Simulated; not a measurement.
# CSO: n-type power factor against doping

CSO (space group Cm, No. 8), a = 5.481 Å, b = 6.556 Å, c = 4.209 Å and β = 105.0°, at 300 K. Bands from the unnamed code (PBEsol, 10 × 10 × 10 k-points) were interpolated to a fine mesh. The curves assume rigid bands and one relaxation time τ for all carriers. The cell was relaxed with the same functional.

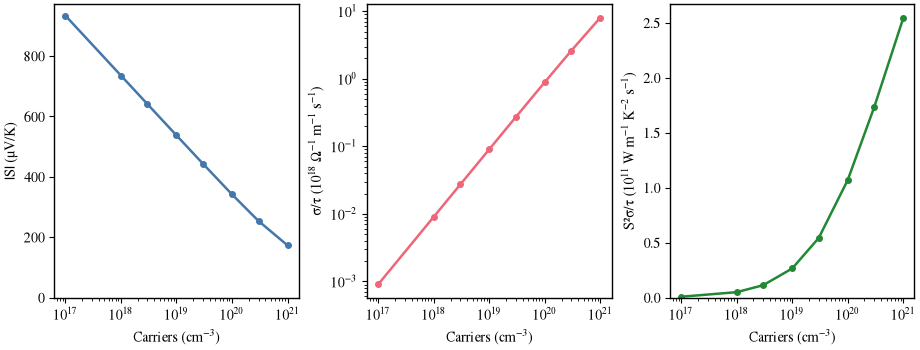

More electrons conduct better but lower |S|; S²σ weighs the two. Here S²σ/τ still rises at 10²¹ cm⁻³, the heaviest doping shown, where |S| is 173 µV/K. To turn this into a power factor one needs τ, which these bands don't give: with τ = 10 fs it would be 25 µW cm⁻¹ K⁻². A crystal with so wide a gap can hardly be doped like this; the curves show what its bands alone would give. The structure is taken as given: this run doesn't tell whether it is the form that the compound takes at room conditions.

Unless a measurement is named, the values are calculated.

Measured cost of this study's runs, whether or not they are used above (unnamed code, PBEsol, CSO, 3 atoms, cutoff 420 eV), all on 4 threads of Arm Neoverse V1, shared host:

| run | k-mesh | dense mesh | runs | wall time |
| --- | --- | --- | --- | --- |
| SCF | 4×4×4 | – | 1 | 1.5 s |
| cell relaxation | 6×6×6 | – | 3 | 15 to 28 s each |
| SCF, dense-mesh levels and bands, from a saved state | 6×6×6 | 10×10×10 | 1 | 8.6 s |
| SCF and states at listed k-points, from a saved state | 6×6×6 | – | 3 | 3 to 7.7 s each |

Each time is that of one step. Some steps read the files of earlier runs, which need not all be listed here.
